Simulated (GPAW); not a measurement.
# The Mg K absorption edge of NaMgF₃ beside the emission into the same level

NaMgF₃, cubic, space group Pm3̄m (No. 221), with a = 3.951 Å. The absorbing Mg atom has six F at 1.98 Å as nearest neighbours. The Mg K edge was computed with LDA in GPAW, from dipole transitions into the empty bands. The core level stays filled, so the final states are those of the ground state. Each line is drawn as a Gaussian of 0.9 eV full width that widens to 3.5 eV at 25 eV.

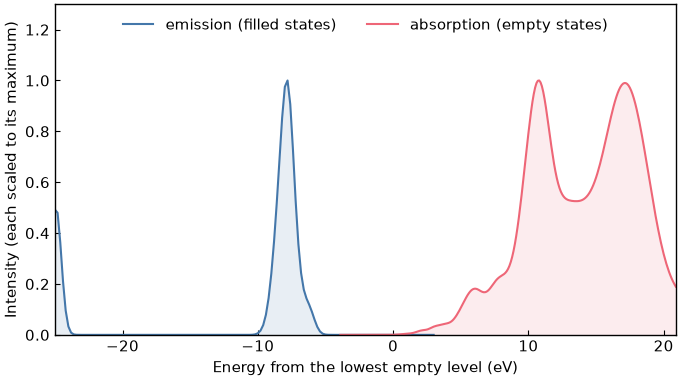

The emission is strongest 7.9 eV below the lowest empty level, the absorption 10.8 eV above it. Between them lies the band gap, 5.6 eV on the mesh used (too small, as usual with LDA). Both parts show the p character at the Mg atom: emission that of the filled bands, absorption that of the empty ones. Such bands belong to the neighbours as well. Part of the fall towards the end of the range may be lost weight, since the method's partial waves grow incomplete there. The missing core hole would change the absorption, in the first few eV most of all. The run says nothing on whether this crystal structure is the stable one.

Run times and hardware (GPAW, LDA, NaMgF3, 5 atoms, k-mesh 6×6×6, cutoff 500 eV), all on 4 MPI ranks of Arm Neoverse V1, shared host:

| run | spectrum's k-mesh | empty bands | wall time |
| --- | --- | --- | --- |
| SCF | – | – | 6.9 s |
| core-level spectrum | 6×6×6 | 40 | 15 s |
